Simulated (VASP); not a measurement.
# CuI: electron bands, by element

Marshite (CuI) in the cubic space group F4̄3m, with a = 6.011 Å. An r²SCAN calculation with spin–orbit coupling by VASP (5 × 5 × 5 k-points). The size of the dots shows how much of each state lies on each element, as shares of the weight projected on atoms.

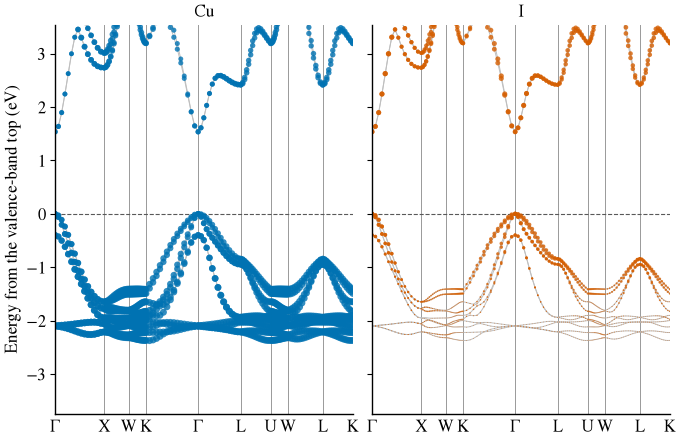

At the valence-band top, at Γ, 64 % of the weight lies on Cu and 36 % on I. At the conduction-band bottom, at Γ, 55 % of the weight lies on Cu and 45 % on I. Both band edges lie at Γ on this path. The smallest gap on the path, 1.54 eV, is a vertical one to within 0.01 eV.

The run (VASP, SCF and bands, r2SCAN, spin-orbit, CuI, 2 atoms, k-mesh 5×5×5, cutoff 400 eV) took 14 min on 2 MPI ranks of AMD EPYC 7R43 (Zen 3), shared host.
